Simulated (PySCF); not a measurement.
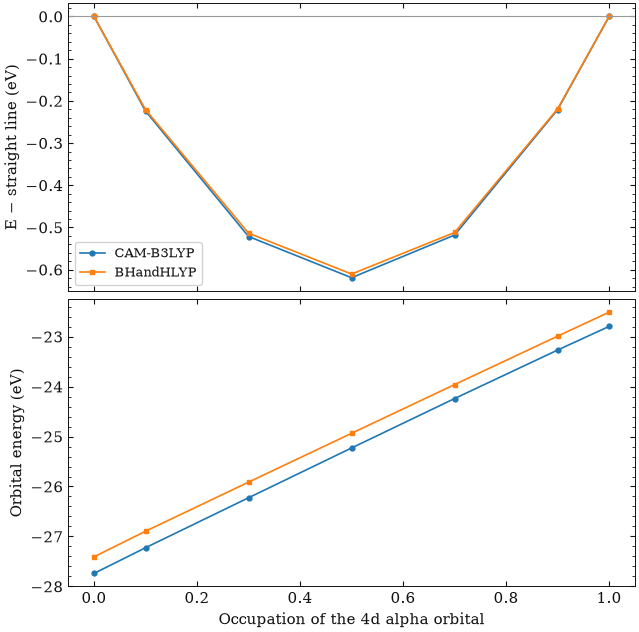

One 4d alpha orbital of Mo²⁺ ([Kr] 4d⁴) is emptied in steps. The plot gives the energy less the straight line between the integer ends; the lower panel gives the orbital energy. PySCF, jorge-DZP-DKH, spin-free X2C-1e, unrestricted single determinants, no spin-orbit coupling.

Q: What do the curves say about each method?

A: CAM-B3LYP: convex (delocalisation error), largest departure −0.62 eV, removal energy 25.24 eV, orbital energy from −22.8 eV when full to −27.7 eV when empty; BHandHLYP: convex (delocalisation error), largest departure −0.61 eV, removal energy 24.94 eV, orbital energy from −22.5 eV when full to −27.4 eV when empty. The NIST semi-empirical removal energy is 27.13 eV. The exact energy is a straight line between whole electron numbers.

Cost: of two timed runs behind this, the shorter took 6.4 s of wall time and the longer 8.3 s, on one thread of Arm Neoverse V2. The hosts were shared, so the times are rough.
